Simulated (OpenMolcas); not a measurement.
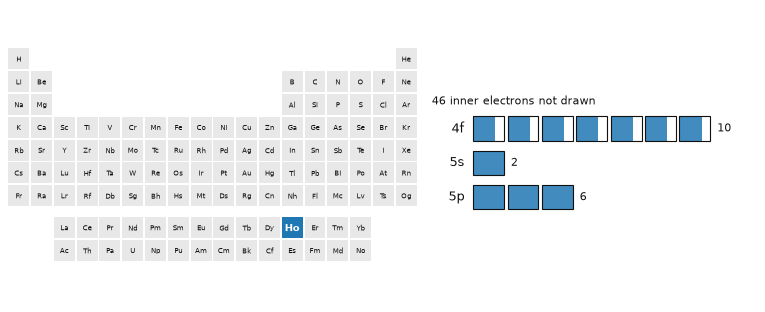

Left, the place of holmium in the periodic table; right, the outer shells of the leading configuration of the lowest level: a box for each of the 2l + 1 orbitals, shaded by the share of the shell that is filled, with the electron count at the right.

# Multiconfigurational calculation: Ho³⁺ (part 1 of 2)

System: Ho³⁺, among 6 point charges of −1 e at 2.73 Å, trigonal antiprism (D3d), axial distortion 1.04, whose field is part of the energies.
Method: state-averaged CASSCF, active space 10 electrons in the shell 4f, basis ANO-RCC-VDZP, DKH2 scalar Hamiltonian, spin-orbit coupling by RASSI with atomic mean-field integrals (OpenMolcas).

**The program's output (extracts)**
```
--- SEWARD ---
Basis set label: HO.ANO-RCC...7S6P4D2F1G.

      Electronic valence basis set:
      ------------------
      Associated Effective Charge  67.000000 au
      Associated Actual Charge     67.000000 au
      Nuclear Model: Point charge

      Shell  nPrim  nBasis  Cartesian Spherical Contaminant
         s      25       7        X
         p      22       6        X
         d      15       4                 X
         f      11       2                 X
         g       4       1                 X
                  Relativistic Douglas-Kroll-Hess integrals:
                    - DKH order of Hamiltonian: 2
                    - DKH order of Properties : 0
                  Atomic mean-field integrals
--- RASSCF ---
Wave function specifications:
      -----------------------------

      Number of closed shell electrons          54
      Number of electrons in active shells      10
      Max number of holes in RAS1 space          0
      Max nr of electrons in RAS3 space          0
      Number of inactive orbitals               27
      Number of active orbitals                  7
      Number of secondary orbitals              34
      Spin quantum number                      2.0
      State symmetry                             1
Orbital specifications:
      -----------------------

      Symmetry species                           1   2
                                                ag  au
      Frozen orbitals                            0   0
      Inactive orbitals                         15  12
      Active orbitals                            0   7
      RAS1 orbitals                              0   0
      RAS2 orbitals                              0   7
      RAS3 orbitals                              0   0
      Secondary orbitals                        21  13
      Deleted orbitals                           0   0
      Number of basis functions                 36  32
      Number of CSFs                            35
      Number of root(s) required                35
      Iter CI   SX   CI       RASSCF       Energy    max ROT     max BLB   max BLB  Level Ln srch  Step   QN
          iter iter root      energy       change     param      element    value   shift minimum  type update
 Nr of preliminary CI iterations:   1
      Total energies have been shifted. Add               -12000.00 au
        1   1    7    0  -606.82811944    0.00E+00  -6.70E-02   18  31 2  3.16E-01*  0.00   0.00    SX    NO
        2   1    8    0  -606.87032074   -4.22E-02*  7.23E-02   16  29 2 -3.02E-01*  0.00   0.00    SX    NO
        3   1    7    0  -606.86031259    1.00E-02*  7.08E-02   14  27 2  3.28E-01*  0.00   0.00    SX    NO
        4   1    8    0  -606.87038475   -1.01E-02*  7.14E-02   16  29 2 -2.98E-01*  0.00   0.00    SX    NO
        5   1    7    0  -606.85924547    1.11E-02*  2.22E-02   16  29 2  3.30E-01*  0.00   0.49    LS   YES
        6   1    7    0  -606.95469929   -9.55E-02*  2.56E-02   16  29 2  1.27E-01*  0.00   1.64    SX   YES
        7   1    8    0  -606.96120973   -6.51E-03*  2.09E-02   16  29 2 -9.68E-02*  0.00   0.56    SX   YES
        8   1    7    0  -606.96363371   -2.42E-03*  1.84E-02   16  29 2  8.64E-02*  0.00   0.53    SX   YES
        9   1    7    0  -606.96538488   -1.75E-03*  1.66E-02   16  29 2 -7.50E-02*  0.00   0.53    SX   YES
       10   1    7    0  -606.96622391   -8.39E-04*  1.54E-02   16  29 2  7.07E-02*  0.00   0.52    SX   YES
        ...
       26   1    7    0  -606.96913365    6.61E-06*  7.61E-03   16  29 2  4.73E-02*  0.00   0.50    SX   YES
       27   1    7    0  -606.97109988   -1.97E-03*  2.24E-03   16  29 2 -1.96E-02*  0.00   0.70    QN   YES
       28   1    5    0  -606.97151642   -4.17E-04*  1.11E-05   12  25 2  7.29E-05   0.00   1.00    QN   YES
       29   1    4    0  -606.97151642   -4.66E-09  -1.42E-06   12  25 2  7.04E-06   0.00   1.12    QN   YES
      Convergence after 29 iterations
       30   1    4    0  -606.97151642   -7.09E-11  -1.42E-06   17  30 2  2.06E-07   0.00   1.12    QN   YES
      Natural orbitals and occupation numbers for root  1
      sym 2:   1.776513   1.313208   1.637863   1.171773   1.637868   1.313199   1.149576
      Natural orbitals and occupation numbers for root  2
      sym 2:   1.516866   1.617230   1.793369   1.379645   1.470266   1.059849   1.162775
      Natural orbitals and occupation numbers for root  3
      sym 2:   1.831201   1.086943   1.602961   1.158874   1.487901   1.389502   1.442618
::    RASSCF root number  1 Total energy: -12607.05268816
::    RASSCF root number  2 Total energy: -12607.05267169
::    RASSCF root number  3 Total energy: -12607.05267168
::    RASSCF root number  4 Total energy: -12607.05266917
::    RASSCF root number  5 Total energy: -12607.05265958
::    RASSCF root number  6 Total energy: -12607.05265958
::    RASSCF root number  7 Total energy: -12607.05243853
::    RASSCF root number  8 Total energy: -12607.05242551
::    RASSCF root number  9 Total energy: -12607.05242551
::    RASSCF root number 10 Total energy: -12607.05234661
::    RASSCF root number 11 Total energy: -12607.05234661
::    RASSCF root number 12 Total energy: -12607.05221205
::    RASSCF root number 13 Total energy: -12607.05220798
::    RASSCF root number 14 Total energy: -12606.97183072
::    RASSCF root number 15 Total energy: -12606.97173095
::    RASSCF root number 16 Total energy: -12606.97163935
::    RASSCF root number 17 Total energy: -12606.97163935
::    RASSCF root number 18 Total energy: -12606.97152179
::    RASSCF root number 19 Total energy: -12606.97131790
::    RASSCF root number 20 Total energy: -12606.97131790
::    RASSCF root number 21 Total energy: -12606.97116665
::    RASSCF root number 22 Total energy: -12606.92563642
::    RASSCF root number 23 Total energy: -12606.92563642
::    RASSCF root number 24 Total energy: -12606.92559967
::    RASSCF root number 25 Total energy: -12606.92521154
::    RASSCF root number 26 Total energy: -12606.92521154
::    RASSCF root number 27 Total energy: -12606.92505013
::    RASSCF root number 28 Total energy: -12606.92502115
::    RASSCF root number 29 Total energy: -12606.92502115
::    RASSCF root number 30 Total energy: -12606.92477788
--- RASSCF ---
Wave function specifications:
      -----------------------------

      Number of closed shell electrons          54
      Number of electrons in active shells      10
      Max number of holes in RAS1 space          0
      Max nr of electrons in RAS3 space          0
      Number of inactive orbitals               27
      Number of active orbitals                  7
      Number of secondary orbitals              34
      Spin quantum number                      1.0
      State symmetry                             1
Orbital specifications:
      -----------------------

      Symmetry species                           1   2
                                                ag  au
      Frozen orbitals                            0   0
      Inactive orbitals                         15  12
      Active orbitals                            0   7
      RAS1 orbitals                              0   0
      RAS2 orbitals                              0   7
      RAS3 orbitals                              0   0
      Secondary orbitals                        21  13
      Deleted orbitals                           0   0
      Number of basis functions                 36  32
      Number of CSFs                           210
      Number of root(s) required               162
      Iter CI   SX   CI       RASSCF       Energy    max ROT     max BLB   max BLB  Level Ln srch  Step   QN
          iter iter root      energy       change     param      element    value   shift minimum  type update
 Nr of preliminary CI iterations:   1
        1   1    0    0-12606.86149003    0.00E+00   0.00E+00   16  29 2 -9.77E-03*  0.00   0.00    SX    NO
      Natural orbitals and occupation numbers for root  1
      sym 2:   1.399717   1.412018   1.411357   1.431767   1.465770   1.464926   1.414445
      Natural orbitals and occupation numbers for root  2
      sym 2:   1.399716   1.411902   1.411456   1.431767   1.464926   1.465770   1.414463
      Natural orbitals and occupation numbers for root  3
      sym 2:   1.413316   1.439935   1.407600   1.464221   1.413315   1.439933   1.421681
::    RASSCF root number  1 Total energy: -12606.95607903
::    RASSCF root number  2 Total energy: -12606.95607903
::    RASSCF root number  3 Total energy: -12606.95607732
::    RASSCF root number  4 Total energy: -12606.95607723
::    RASSCF root number  5 Total energy: -12606.95607277
::    RASSCF root number  6 Total energy: -12606.95607277
::    RASSCF root number  7 Total energy: -12606.95605256
::    RASSCF root number  8 Total energy: -12606.95605256
::    RASSCF root number  9 Total energy: -12606.95603436
::    RASSCF root number 10 Total energy: -12606.95603434
::    RASSCF root number 11 Total energy: -12606.95601791
::    RASSCF root number 12 Total energy: -12606.95601791
::    RASSCF root number 13 Total energy: -12606.95600554
::    RASSCF root number 14 Total energy: -12606.95600554
::    RASSCF root number 15 Total energy: -12606.95600096
::    RASSCF root number 16 Total energy: -12606.92935309
::    RASSCF root number 17 Total energy: -12606.92932444
::    RASSCF root number 18 Total energy: -12606.92932443
::    RASSCF root number 19 Total energy: -12606.92927041
::    RASSCF root number 20 Total energy: -12606.92927041
::    RASSCF root number 21 Total energy: -12606.92925255
::    RASSCF root number 22 Total energy: -12606.92909092
::    RASSCF root number 23 Total energy: -12606.92905122
::    RASSCF root number 24 Total energy: -12606.92905122
::    RASSCF root number 25 Total energy: -12606.92885072
::    RASSCF root number 26 Total energy: -12606.92885072
::    RASSCF root number 27 Total energy: -12606.91902198
::    RASSCF root number 28 Total energy: -12606.91902198
::    RASSCF root number 29 Total energy: -12606.91901345
::    RASSCF root number 30 Total energy: -12606.91900624
--- RASSCF ---
Wave function specifications:
      -----------------------------

      Number of closed shell electrons          54
      Number of electrons in active shells      10
      Max number of holes in RAS1 space          0
      Max nr of electrons in RAS3 space          0
      Number of inactive orbitals               27
      Number of active orbitals                  7
      Number of secondary orbitals              34
      Spin quantum number                      0.0
      State symmetry                             1
Orbital specifications:
      -----------------------

      Symmetry species                           1   2
                                                ag  au
      Frozen orbitals                            0   0
      Inactive orbitals                         15  12
      Active orbitals                            0   7
      RAS1 orbitals                              0   0
      RAS2 orbitals                              0   7
      RAS3 orbitals                              0   0
      Secondary orbitals                        21  13
      Deleted orbitals                           0   0
      Number of basis functions                 36  32
      Number of CSFs                           196
      Number of root(s) required               162
      Iter CI   SX   CI       RASSCF       Energy    max ROT     max BLB   max BLB  Level Ln srch  Step   QN
          iter iter root      energy       change     param      element    value   shift minimum  type update
 Nr of preliminary CI iterations:   1
        1   1    0    0-12606.77989122    0.00E+00   0.00E+00   16  29 2 -1.67E-02*  0.00   0.00    SX    NO
      Natural orbitals and occupation numbers for root  1
      sym 2:   1.347441   1.498068   1.221388   1.863009   1.347450   1.498359   1.224285
      Natural orbitals and occupation numbers for root  2
      sym 2:   1.347450   1.498359   1.221388   1.863009   1.347441   1.498068   1.224285
      Natural orbitals and occupation numbers for root  3
      sym 2:   1.320151   1.304960   1.815058   1.110509   1.815707   1.305055   1.328560
::    RASSCF root number  1 Total energy: -12606.89737064
::    RASSCF root number  2 Total energy: -12606.89737064
::    RASSCF root number  3 Total energy: -12606.89727804
::    RASSCF root number  4 Total energy: -12606.89727804
::    RASSCF root number  5 Total energy: -12606.89715781
::    RASSCF root number  6 Total energy: -12606.89715604
::    RASSCF root number  7 Total energy: -12606.89705378
::    RASSCF root number  8 Total energy: -12606.89705378
::    RASSCF root number  9 Total energy: -12606.89699142
::    RASSCF root number 10 Total energy: -12606.89699142
::    RASSCF root number 11 Total energy: -12606.89697238
::    RASSCF root number 12 Total energy: -12606.89692409
::    RASSCF root number 13 Total energy: -12606.89692409
::    RASSCF root number 14 Total energy: -12606.89692373
::    RASSCF root number 15 Total energy: -12606.89692166
::    RASSCF root number 16 Total energy: -12606.89692166
::    RASSCF root number 17 Total energy: -12606.89692014
::    RASSCF root number 18 Total energy: -12606.87962943
::    RASSCF root number 19 Total energy: -12606.87959532
::    RASSCF root number 20 Total energy: -12606.87959532
::    RASSCF root number 21 Total energy: -12606.87929081
::    RASSCF root number 22 Total energy: -12606.87929081
::    RASSCF root number 23 Total energy: -12606.86635668
::    RASSCF root number 24 Total energy: -12606.86620539
::    RASSCF root number 25 Total energy: -12606.86620539
::    RASSCF root number 26 Total energy: -12606.86603692
::    RASSCF root number 27 Total energy: -12606.86602142
::    RASSCF root number 28 Total energy: -12606.86602142
::    RASSCF root number 29 Total energy: -12606.86569540
::    RASSCF root number 30 Total energy: -12606.86543920
--- RASSI ---
SPIN-FREE ENERGIES:
  (Shifted by EMIN (a.u.) =     -12607.0526881599)

 SF State       Relative EMIN(au)   Rel lowest level(eV)    D:o, cm**(-1)      L_eff

     1             0.0000000000        0.0000000000              0.0000         6.0
     2             0.0000164744        0.0004482900              3.6157         6.0
     3             0.0000164751        0.0004483102              3.6159         6.0
     4             0.0000189946        0.0005168698              4.1688         6.0
     5             0.0000285793        0.0007776824              6.2724         6.0
     6             0.0000285798        0.0007776972              6.2726         6.0
     7             0.0002496297        0.0067927693             54.7874         6.0
     8             0.0002626508        0.0071470932             57.6452         6.0
     9             0.0002626508        0.0071470932             57.6452         6.0
    10             0.0003415470        0.0092939670             74.9609         6.0
    11             0.0003415470        0.0092939670             74.9609         6.0
    12             0.0004761099        0.0129556105            104.4940         6.0
    13             0.0004801791        0.0130663383            105.3871         6.0
    14             0.0808574443        2.2002431484          17746.1578         3.0
    15             0.0809572058        2.2029577969          17768.0529         3.0
    16             0.0810488078        2.2054504147          17788.1572         3.0
    17             0.0810488078        2.2054504147          17788.1572         3.0
    18             0.0811663675        2.2086493755          17813.9586         0.0
    19             0.0813702580        2.2141975191          17858.7074         3.0
    20             0.0813702587        2.2141975397          17858.7075         3.0
    21             0.0815215080        2.2183132423          17891.9029         3.0
    31             0.0966091347        2.6288684793          21203.2542         7.0
    32             0.0966091347        2.6288684793          21203.2542         7.0
    33             0.0966108399        2.6289148803          21203.6285         7.0
    34             0.0966109289        2.6289173026          21203.6480         7.0
    35             0.0966153940        2.6290388045          21204.6280         7.0
    36             0.0966153940        2.6290388045          21204.6280         7.0
    37             0.0966356006        2.6295886532          21209.0628         7.0
    38             0.0966356006        2.6295886532          21209.0628         7.0
    39             0.0966537988        2.6300838513          21213.0569         7.0
    40             0.0966538220        2.6300844819          21213.0619         7.0
    41             0.0966702469        2.6305314264          21216.6668         7.0
    42             0.0966702469        2.6305314264          21216.6668         7.0
    43             0.0966826174        2.6308680456          21219.3818         7.0
    44             0.0966826174        2.6308680456          21219.3818         7.0
    45             0.0966871962        2.6309926418          21220.3868         7.0
    46             0.1233350668        3.3561181395          27068.9183         5.0
    47             0.1233637248        3.3568979656          27075.2080         5.0
    48             0.1233637256        3.3568979872          27075.2082         5.0
    49             0.1234177484        3.3583680225          27087.0648         5.0
Eigenvalues of complex Hamiltonian:
   -----------------------------------
  (Shifted by EMIN (a.u.) =     -12607.0526881599)

 SO State       Relative EMIN(au)   Rel lowest level(eV)    D:o, cm**(-1)     J-value
```

(Continued in part 2.) Outcome of the run: converged.

Cost: the OpenMolcas run behind this needed 58 s on one thread of Intel Xeon 6975P-C (Granite Rapids). Command: `OMP_NUM_THREADS=1 MOLCAS_MEM=2252 MOLCAS_PROJECT=a pymolcas a.inp > a.log`. The host was shared with other jobs, which can slow a run.
